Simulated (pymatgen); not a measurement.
# Powder pattern of CrCl₃

CrCl₃ in the trigonal space group R3̄, with a = 5.996 Å and c = 17.885 Å (computed by DFT). This is a computed pattern, not a measured one: kinematic X-ray intensities for Mo Kα₁ radiation (0.7093 Å) from 2° to 25°, with B factors of 1.0 to 1.3 Å² and neutral spherical atoms. Lines under 0.5 % of the strongest are left out.

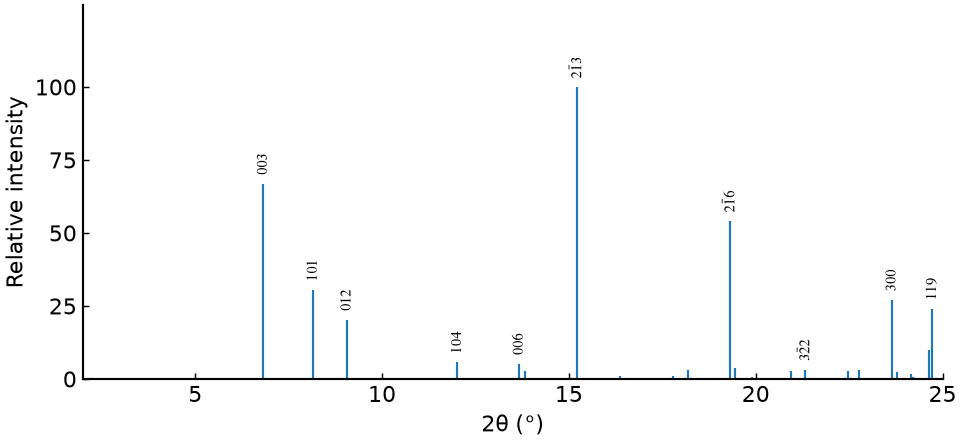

The strongest line is (21̄3) at 2θ = 15.22°, which by Bragg's law belongs to a spacing of 2.678 Å. The next strongest, (003) at 6.82°, reaches 67 % of it. The lines (003) and (006) are orders of reflection by the same planes, stacked along the long c axis. Towards low angles the pattern ends with (003) at 6.82°, from planes 5.962 Å apart.

The nine strongest lines:

| 2θ (°) | d (Å) | hkl | planes | relative intensity |
| --- | --- | --- | --- | --- |
| 6.82 | 5.962 | 003 | 2 | 67 |
| 8.16 | 4.987 | 101 | 6 | 31 |
| 9.06 | 4.491 | 012 | 6 | 20 |
| 12.02 | 3.388 | 104 | 6 | 6 |
| 15.22 | 2.678 | 21̄3 | 12 | 100 |
| 19.32 | 2.114 | 21̄6 | 12 | 54 |
| 23.65 | 1.731 | 300 | 6 | 27 |
| 24.64 | 1.662 | 303 | 12 | 10 |
| 24.73 | 1.656 | 119 | 12 | 24 |

Measured cost: 1.2 s on 1 thread of Arm Neoverse V2, shared host (pymatgen, X-ray powder pattern, CrCl3).
